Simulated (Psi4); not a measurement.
# HNCO (isocyanic acid) at HF/STO-3G

What is the vertical singlet–triplet gap of HNCO (isocyanic acid) at HF/STO-3G? 

The results are computed with Psi4 1.11.

**What is known from experiment.**

Double ionization of gaseous HNCO, studied in an effusive jet by photoelectron–photoelectron coincidence at a photon energy of 40.8 eV, sets in at 32.2 ± 0.2 eV and peaks at 32.8 ± 0.3 eV [1]. The peak is reported as the vertical energy, and is therefore the figure to set beside a calculation at the neutral geometry. With the help of a calculation, the band is assigned to the ³A″ ground state of HNCO²⁺, formed by removing one electron each from the 2a″ and 9a′ orbitals [1]. The vertical triple ionization energy is 65 ± 1 eV, derived from spectral onsets in multi-electron coincidence measurements involving C 1s hole and core–valence states [1].

Infrared bands of the monomer isolated in solid argon at 10 K lie at 3511.5 cm⁻¹ (N–H stretch, in a region containing a Fermi resonance doublet), 770.0 cm⁻¹ (HNC bend) and 573.5 cm⁻¹ (NCO bend) [4]. The antisymmetric NCO stretch is at 2259.0 cm⁻¹ [3][4]. For the N–H stretch, anharmonicity places the observed fundamental well below the harmonic frequency, and the argon matrix lowers it by roughly a further 30 cm⁻¹ from the gas-phase position.

A pure HNCO multilayer on gold at 17 K, examined by reflection–absorption infrared spectroscopy, absorbs at 2240 cm⁻¹ (N=C=O asymmetric stretch) and at 3231, 3362 and 3554 cm⁻¹, all three assigned to N–H stretching [2]. These bands belong to the molecular solid and not to the free molecule; hydrogen bonding probably accounts for the two lower N–H positions. The 3554 cm⁻¹ band lies above that of the argon-isolated monomer, which is unusual for a hydrogen-bonded N–H stretch and makes its assignment doubtful.

Sources

[1] "Double and triple ionization of isocyanic acid" (2019, arXiv:1908.11441)
[2] "Hydrogenation at low temperatures does not always lead to saturation: the case of HNCO" (2015, arXiv:1502.03282)
[3] "Structure and IR Spectroscopic Properties of HNCO Complexes with SO2 Isolated in Solid Argon" (2021, doi:10.3390/molecules26216441)
[4] "Experimental FTIR-MI and Theoretical Studies of Isocyanic Acid Aggregates" (2023, doi:10.3390/molecules28031430)

This is context; the session makes no direct comparison.

### 1 The molecule

HNCO has 4 atoms, charge 0, and is taken as a singlet. SMILES: `N=C=O`. The coordinates come from a PBE0-D4/def2-TZVP relaxation.

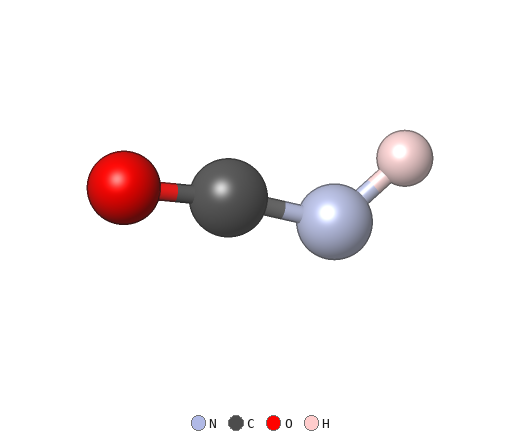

Viewed from a chosen angle; nitrogen light blue, carbon dark grey, oxygen red, hydrogen pink.

### 2 Energy and gradient at HF/STO-3G

File job.inp:

```
memory 1600 MB

molecule m {
  N      0.505000    -0.390800    -0.422600
  C     -0.462300     0.160800     0.046400
  O     -1.461800     0.645200     0.383400
  H      1.419000    -0.415200    -0.007200
  symmetry c1
  no_reorient
  no_com
}

set {
  reference rhf
  puream true
  e_convergence 1e-09
  d_convergence 1e-08
  scf_type pk
}

e, wfn = gradient('hf/STO-3G', return_wfn=True)
oeprop(wfn, 'LOWDIN_CHARGES', 'DIPOLE', 'MAYER_INDICES', title='HF')
print_variables()
```

On the command line:

```sh
$ psi4 job.inp job.out -n 1
```

job.out:

```text
[...]
  Running in c1 symmetry.
[...]
  Nuclear repulsion =   59.480594069378874
[...]
  Multiplicity = 1
[...]
  Nalpha       = 11
  Nbeta        = 11
[...]
    Number of basis functions: 16
[...]
   @RHF iter   1:  -165.39710035502014   -1.29147e+00   2.63842e-02 ADIIS/DIIS
[...]
   @RHF iter  12:  -165.49827465405508   -1.02318e-12   5.49021e-09 DIIS
[...]
    Orbital Energies [Eh]
    ---------------------
    Doubly Occupied:
       1A    -20.353695     2A    -15.338486     3A    -11.225675
       4A     -1.411904     5A     -1.186493     6A     -0.733718
       7A     -0.614701     8A     -0.595276     9A     -0.570964
      10A     -0.362318    11A     -0.336753
[...]
  @RHF Final Energy:  -165.49827465405508
   => Energetics <=
    Nuclear Repulsion Energy =             59.4805940693788742
    One-Electron Energy =                -344.4977758372616563
    Two-Electron Energy =                 119.5189071138277086
    Total Energy =                       -165.4982746540550806
[...]
  -Total Gradient:
     Atom            X                  Y                   Z
    ------   -----------------  -----------------  -----------------
       1       -0.009622919287     0.023399665059     0.035630388177
       2       -0.027474870833     0.003310600732    -0.008050235381
       3        0.056095444249    -0.024659405369    -0.014529596494
       4       -0.018997654129    -0.002050860422    -0.013050556302
[...]
 Multipole Moments:
 ------------------------------------------------------------------------------------
     Multipole            Electronic (a.u.)      Nuclear  (a.u.)        Total (a.u.)
 ------------------------------------------------------------------------------------
 L = 1.  Multiply by 2.5417464519 to convert [e a0] to [Debye]
 Dipole X            :         18.5790704          -17.9792323            0.5998381
 Dipole Y            :         -5.5845101            5.6230691            0.0385590
 Dipole Z            :         -0.3516894            0.7184739            0.3667844
 Magnitude           :                                                    0.7041472
[...]
```

Run time: 2.8 s. Hardware: 1 thread of Intel Xeon Platinum 8259CL at 2.50GHz (Skylake/Cascade Lake), shared host; peak memory 0.18 GiB.

### 3 The triplet at the same level

File chno.json:

```json
{
 "schema_name": "qcschema_input",
 "schema_version": 1,
 "molecule": {
  "schema_name": "qcschema_molecule",
  "schema_version": 2,
  "symbols": ["N", "C", "O", "H"],
  "geometry": [0.95431169, -0.73850497, -0.79859826, -0.87362039, 0.30386796, 0.08768329, -2.76240165, 1.2192513, 0.724521, 2.68152137, -0.78461429, -0.01360603],
  "molecular_charge": 0,
  "molecular_multiplicity": 3,
  "fix_symmetry": "c1",
  "fix_com": true,
  "fix_orientation": true
 },
 "driver": "gradient",
 "model": {
  "method": "scf",
  "basis": "STO-3G"
 },
 "keywords": {
  "reference": "uhf",
  "puream": true,
  "e_convergence": 1e-09,
  "d_convergence": 1e-08,
  "scf_type": "pk",
  "maxiter": 100
 }
}
```

On the command line:

```sh
$ psi4 --qcschema chno.json -n 1 --memory 1600MB
```

stdout:

```text
[...]
  Running in c1 symmetry.
[...]
  Nuclear repulsion =   59.480594072200560
[...]
  Multiplicity = 3
[...]
  Nalpha       = 12
  Nbeta        = 10
[...]
    Number of basis functions: 16
[...]
   @UHF iter   1:  -165.25143689405826   -1.14580e+00   1.81727e-02 ADIIS/DIIS
[...]
   @UHF iter  20:  -165.33424724661597   -2.07478e-12   6.33229e-09 DIIS
[...]
   @S^2 Observed:                2.149901107E+00
[...]
    Orbital Energies [Eh]
    ---------------------
    Alpha Occupied:
       1A    -20.405896     2A    -15.419061     3A    -11.077913
       4A     -1.450202     5A     -1.231768     6A     -0.771952
       7A     -0.667222     8A     -0.635310     9A     -0.629816
      10A     -0.489735    11A     -0.474579    12A     -0.136547
    Alpha Virtual:
      13A      0.379685    14A      0.534793    15A      0.722819
      16A      1.411028
    Beta Occupied:
[...]
  @UHF Final Energy:  -165.33424724661597
   => Energetics <=
    Nuclear Repulsion Energy =             59.4805940722005602
    One-Electron Energy =                -344.2620139090209932
    Two-Electron Energy =                 119.4471725902044597
    Total Energy =                       -165.3342472466159734
  UHF NO Occupations:
  HONO-2 :   10  A 1.9246021
  HONO-1 :   11  A 1.0000000
  HONO-0 :   12  A 1.0000000
  LUNO+0 :   13  A 0.0753979
  LUNO+1 :   14  A 0.0017150
[...]
 Multipole Moments:
 ------------------------------------------------------------------------------------
     Multipole            Electronic (a.u.)      Nuclear  (a.u.)        Total (a.u.)
 ------------------------------------------------------------------------------------
 L = 1.  Multiply by 2.5417464519 to convert [e a0] to [Debye]
 Dipole X            :         18.5068410          -17.9792323            0.5276087
 Dipole Y            :         -5.5969190            5.6230691            0.0261500
 Dipole Z            :         -0.4092276            0.7184739            0.3092463
 Magnitude           :                                                    0.6121176
[...]
  -Total Gradient:
     Atom            X                  Y                   Z
    ------   -----------------  -----------------  -----------------
       1       -0.110314834283     0.122096772180     0.155777104168
       2       -0.080811122627    -0.001705015111    -0.043360391001
       3        0.237447496709    -0.107935030704    -0.067705735608
       4       -0.046321539798    -0.012456726366    -0.044710977559
[...]
```

The result, in JSON:

```text
{
 "driver": "gradient",
 "model": {
  "method": "scf",
  "basis": "STO-3G"
 },
 "success": true,
 "return_result": [-0.11031483428348955, 0.12209677218010764, 0.1557771041681429, -0.08081112262664479, -0.001705015110806448, -0.04336039100050549, 0.23744749670855214, -0.10793503070408081, -0.0677057356083415, -0.04632153979818088, -0.012456726365637803, -0.044710977559358184],
 "properties": {
  "calcinfo_nbasis": 16,
  "calcinfo_nmo": 16,
  "calcinfo_nalpha": 12,
  "calcinfo_nbeta": 10,
  "calcinfo_natom": 4,
  "nuclear_repulsion_energy": 59.48059407220056,
  "return_energy": -165.33424724661597,
  "return_gradient": [-0.11031483428348955, 0.12209677218010764, 0.1557771041681429, -0.08081112262664479, -0.001705015110806448, -0.04336039100050549, 0.23744749670855214, -0.10793503070408081, -0.0677057356083415, -0.04632153979818088, -0.012456726365637803, -0.044710977559358184],
  "scf_one_electron_energy": -344.262013909021,
  "scf_two_electron_energy": 119.44717259020446,
  "scf_dipole_moment": [0.527608690534656, 0.026150048529496317, 0.3092462684973666],
  "scf_total_energy": -165.33424724661597,
  "scf_total_gradient": [-0.11031483428348955, 0.12209677218010764, 0.1557771041681429, -0.08081112262664479, -0.001705015110806448, -0.04336039100050549, 0.23744749670855214, -0.10793503070408081, -0.0677057356083415, -0.04632153979818088, -0.012456726365637803, -0.044710977559358184],
  "scf_iterations": 20
 }
}
```

Wall time 3.3 s (1 thread of Intel Xeon Platinum 8259CL at 2.50GHz (Skylake/Cascade Lake), shared host); peak memory 0.18 GiB.

### 4 Results

At HF/STO-3G:

```
                                        quantity          value
                           singlet: total energy  -165.49827 Eh
                          singlet: dipole moment         1.79 D
                            singlet: HOMO energy       -9.16 eV
                            singlet: LUMO energy        8.02 eV
                          singlet: HOMO–LUMO gap       17.19 eV
               singlet: largest force on an atom     3.238 eV/Å
                           triplet: total energy  -165.33425 Eh
                          triplet: dipole moment         1.56 D
     triplet: HOMO energy (highest over α and β)       -3.72 eV
      triplet: LUMO energy (lowest over α and β)        4.46 eV
                                   triplet: ⟨S²⟩          2.150
               triplet: largest force on an atom    13.857 eV/Å
vertical energy of the triplet above the singlet       4.463 eV
```

What this shows: At this shape the triplet lies 4.46 eV (103 kcal/mol) above the singlet. The largest force (singlet) is 3.24 eV/Å: too large for a shape near rest; a basis without polarisation functions on a geometry from another level can give that. In a minimal basis such a difference can be off by several eV, whatever the method. ⟨S²⟩ (triplet) is 2.15 where a pure triplet has 2.00: the reference is spin-contaminated.
